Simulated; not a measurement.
**NH3: geometry relaxation**

System: NH3.
Method: RKS PBE0-D4/def2-TZVP.

Figures and captions count atoms from 1; the log counts them from 0 in places.

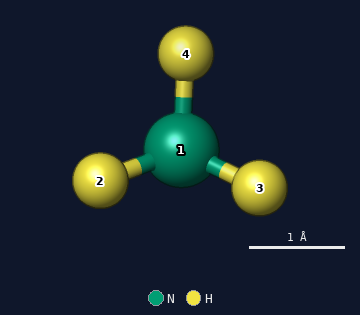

*The structure as given in the input (ball-and-stick view, seen at a tilt; atoms are numbered from 1 in the order of the input).*

Bond lengths as drawn: H–N 1.01 to 1.02 Å.

Input file
```yaml
crystal:
  periodic: [false, false, false]
  atoms:
    - {symbol: N, position_ang: [1.318328, 0.453590, 0.165457]}
    - {symbol: H, position_ang: [1.817689, -0.417732, 0.339833]}
    - {symbol: H, position_ang: [1.660788, 0.908815, -0.673914]}
    - {symbol: H, position_ang: [1.440879, 1.073517, 0.959381]}
basis:
  gaussian: {orbitals: def2-TZVP}
hamiltonian: {xc: pbe0, dispersion: d4}
relax: {f_tol: 0.005, max_steps: 200}
```

Run on 8 threads of Arm Neoverse V1, 23 GiB of memory available, shared host.

Launch command:
```bash
dft run in.yaml --threads 8 --pin off --events-out ev --progress --plain --max-ram 19148MiB
```

Log
```
Functional definition: PBE0
  name "PBE0"
  cite "Adamo & Barone, J. Chem. Phys. 110, 6158 (1999) doi:10.1063/1.478522"
  cite "Perdew, Burke & Ernzerhof, Phys. Rev. Lett. 77, 3865 (1996) doi:10.1103/PhysRevLett.77.3865"
  parent pbe
  parameter a = 0.25
  parameter kappa = 0.804
  parameter beta = 0.06672455060314922
  exchange = (1 - a)*pbe_x(kappa = kappa, mu = beta*pi^2/3) + a*exact_x
  correlation = pbe_c(beta = beta)
287 factors; their error is unknown
mean field evaluation 1: about -1532.4249 eV, gradient 5.4e1 eV
mean field evaluation 2: about -1527.9278 eV, gradient 6.8e1 eV
mean field evaluation 4: about -1537.7853 eV, gradient 1.1e-1 eV
mean field evaluation 8: about -1537.7837 eV, gradient 2.2e-1 eV
mean field -1537.78375863 eV, -56.5125107825 hartree, gradient 4.1e-6 eV, S^2 0.000000; 0 other end points of the search recorded, 0 dependent functions left out
the calculation of the forces begins
reference -1537.78377515 eV, -56.5125113894 hartree; 5, 5 occupied and 44, 44 virtual orbitals, 287 factors
relax step   1: F+E_penalty+E_count = -1537.79284942 eV  Δ(F+E_penalty+E_count) = +0.000e0 eV  max|allowed force component| = 4.719e-1 eV/Å  Δτ_max = 0.0000 Å  (22 SCF iters, accepted)
these checks for a lower state are left out or cut short: starts, cluster_reference, orbital_swaps, neighbouring_geometries, increment
287 factors; their error is unknown
mean field evaluation 16: about -1537.7939 eV, gradient 1.3e0 eV
mean field -1537.79601571 eV, -56.5129612219 hartree, gradient 8.7e-6 eV, S^2 0.000000; 0 other end points of the search recorded, 0 dependent functions left out
the calculation of the forces begins
reference -1537.79603210 eV, -56.5129618242 hartree; 5, 5 occupied and 44, 44 virtual orbitals, 287 factors
relax step   2: F+E_penalty+E_count = -1537.80509837 eV  Δ(F+E_penalty+E_count) = -1.225e-2 eV  max|allowed force component| = 2.074e-1 eV/Å  Δτ_max = 0.0168 Å  (25 SCF iters, accepted)
these checks for a lower state are left out or cut short: starts, cluster_reference, orbital_swaps, neighbouring_geometries, increment
287 factors; their error is unknown
mean field -1537.79743283 eV, -56.5130132998 hartree, gradient 8.8e-6 eV, S^2 0.000000; 0 other end points of the search recorded, 0 dependent functions left out
the calculation of the forces begins
reference -1537.79744911 eV, -56.5130138981 hartree; 5, 5 occupied and 44, 44 virtual orbitals, 287 factors
relax step   3: F+E_penalty+E_count = -1537.80657904 eV  Δ(F+E_penalty+E_count) = -1.481e-3 eV  max|allowed force component| = 2.185e-1 eV/Å  Δτ_max = 0.0206 Å  (24 SCF iters, accepted)
these checks for a lower state are left out or cut short: starts, cluster_reference, orbital_swaps, neighbouring_geometries, increment
287 factors; their error is unknown
mean field evaluation 32: about -1537.7992 eV, gradient 2.2e-1 eV
mean field -1537.79930535 eV, -56.5130821139 hartree, gradient 8.5e-6 eV, S^2 0.000000; 0 other end points of the search recorded, 0 dependent functions left out
the calculation of the forces begins
reference -1537.79932163 eV, -56.5130827123 hartree; 5, 5 occupied and 44, 44 virtual orbitals, 287 factors
relax step   4: F+E_penalty+E_count = -1537.80842093 eV  Δ(F+E_penalty+E_count) = -1.842e-3 eV  max|allowed force component| = 1.099e-2 eV/Å  Δτ_max = 0.0049 Å  (26 SCF iters, accepted)
these checks for a lower state are left out or cut short: starts, cluster_reference, orbital_swaps, neighbouring_geometries, increment
287 factors; their error is unknown
mean field -1537.79931159 eV, -56.5130823432 hartree, gradient 8.6e-6 eV, S^2 0.000000; 0 other end points of the search recorded, 0 dependent functions left out
the calculation of the forces begins
reference -1537.79932787 eV, -56.5130829414 hartree; 5, 5 occupied and 44, 44 virtual orbitals, 287 factors
relax step   5: F+E_penalty+E_count = -1537.80842727 eV  Δ(F+E_penalty+E_count) = -6.349e-6 eV  max|allowed force component| = 6.332e-4 eV/Å  Δτ_max = 0.0005 Å  (26 SCF iters, accepted)
```

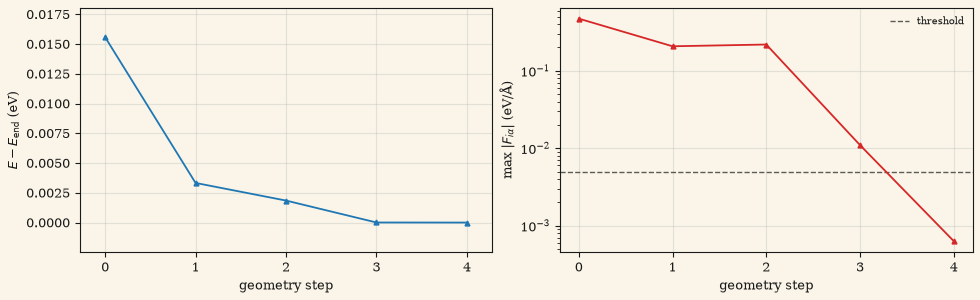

*Progress of the relaxation, step by step (the first geometry is step 0 here and step 1 in the log).*

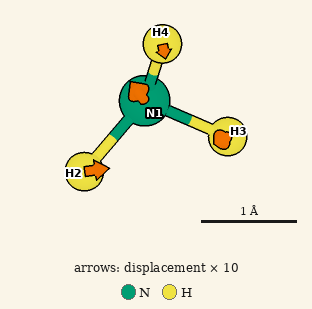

*The starting structure with the displacements as orange arrows, magnified 10 times (ball-and-stick view, seen at a tilt). The two geometries are laid on each other by the best rigid fit.*

Over 4 geometry steps the energy falls by 0.016 eV. The largest force component goes from 0.47 to 0.00063 eV/Å. The largest move after the best rigid fit is that of N1, 0.034 Å. By element the largest moves are N 0.034 Å, H 0.028 Å. Among the contacts that change: N1–H2 1.019 → 1.013 Å. Among the angles that change: H2–N1–H3 111.1° → 107.1°, H2–N1–H4 109.2° → 107.1°. (Atoms are counted from 1 in the order of the input.)

```
287 factors; their error is unknown
mean field -1537.79931159 eV, -56.5130823432 hartree, gradient 8.6e-6 eV, S^2 0.000000; 1 other end points of the search recorded, 0 dependent functions left out
the calculation of the forces begins
reference -1537.79932787 eV, -56.5130829414 hartree; 5, 5 occupied and 44, 44 virtual orbitals, 287 factors
Total energy: -1537.80844355 eV, -56.5134179365 hartree
Atom 0 at     1.285163     0.448127     0.166091 Å, force    -0.000412    -0.000633    -0.000018 eV/Å
Atom 1 at     1.825210    -0.392525     0.330282 Å, force    -0.000040     0.000365    -0.000007 eV/Å
Atom 2 at     1.673770     0.895339    -0.655045 Å, force     0.000233     0.000142    -0.000118 eV/Å
Atom 3 at     1.453541     1.067248     0.949428 Å, force     0.000219     0.000126     0.000143 eV/Å
Dipole moment:     0.343176     0.070602     0.039538 e Å
```

Trajectory as extended XYZ (Å, eV, eV/Å), 5 frames, from step=1 to step=5
```
4
Properties=species:S:1:pos:R:3:forces:R:3 step=1 energy=-1537.79285
N     1.3183    0.4536    0.1655   -0.1316  -0.1462   0.1297
H     1.8177   -0.4177    0.3398   -0.0599   0.4719  -0.1710
H     1.6608    0.9088   -0.6739    0.1031  -0.1903   0.2434
H     1.4409    1.0735    0.9594    0.0884  -0.1354  -0.2021
4
Properties=species:S:1:pos:R:3:forces:R:3 step=2 energy=-1537.80510
N     1.3032    0.4510    0.1660   -0.2074  -0.0485   0.0543
H     1.8203   -0.4020    0.3343    0.0565   0.0787  -0.0531
H     1.6669    0.9004   -0.6627    0.0941  -0.0322   0.0176
H     1.4472    1.0688    0.9532    0.0568   0.0021  -0.0188
4
Properties=species:S:1:pos:R:3:forces:R:3 step=3 energy=-1537.80658
N     1.2829    0.4474    0.1661    0.2177   0.0346  -0.0377
H     1.8267   -0.3972    0.3320   -0.1108   0.2055  -0.0478
H     1.6745    0.8986   -0.6592   -0.0864  -0.1309   0.2185
H     1.4536    1.0694    0.9519   -0.0205  -0.1092  -0.1329
4
Properties=species:S:1:pos:R:3:forces:R:3 step=4 energy=-1537.80842
N     1.2857    0.4483    0.1661    0.0006  -0.0054  -0.0004
H     1.8251   -0.3929    0.3304   -0.0032   0.0110  -0.0026
H     1.6736    0.8955   -0.6555    0.0003  -0.0032   0.0085
H     1.4533    1.0674    0.9497    0.0023  -0.0024  -0.0055
4
Properties=species:S:1:pos:R:3:forces:R:3 step=5 energy=-1537.80843
N     1.2852    0.4481    0.1661   -0.0004  -0.0006   0.0000
H     1.8252   -0.3925    0.3303    0.0000   0.0004   0.0000
H     1.6738    0.8953   -0.6550    0.0002   0.0001  -0.0001
H     1.4535    1.0672    0.9494    0.0002   0.0001   0.0001
```

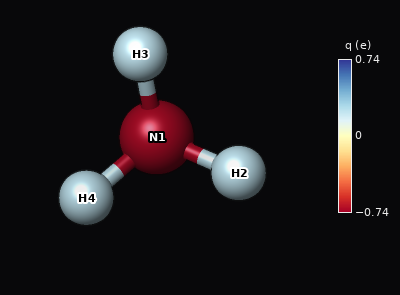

*Mulliken charges, as the colour of each atom (ball-and-stick view, seen on its broad side; atoms are numbered from 1 in the order of the input; Mulliken charges depend strongly on the basis).*

By element: N −0.70 and H +0.23 e.

Summary

- outcome: converged
- total energy: −1537.8084 eV
- mean-field energy: −1537.7993 eV
- dispersion energy: −0.0091 eV
- SCF solution under orbital rotations: stable
- largest force (length of the vector) at the end: 0.001 eV/Å
- dipole moment: 1.69 D
- wall time: 0.91 s (CPU time 3.5 s)
- peak memory: 0.54 GiB
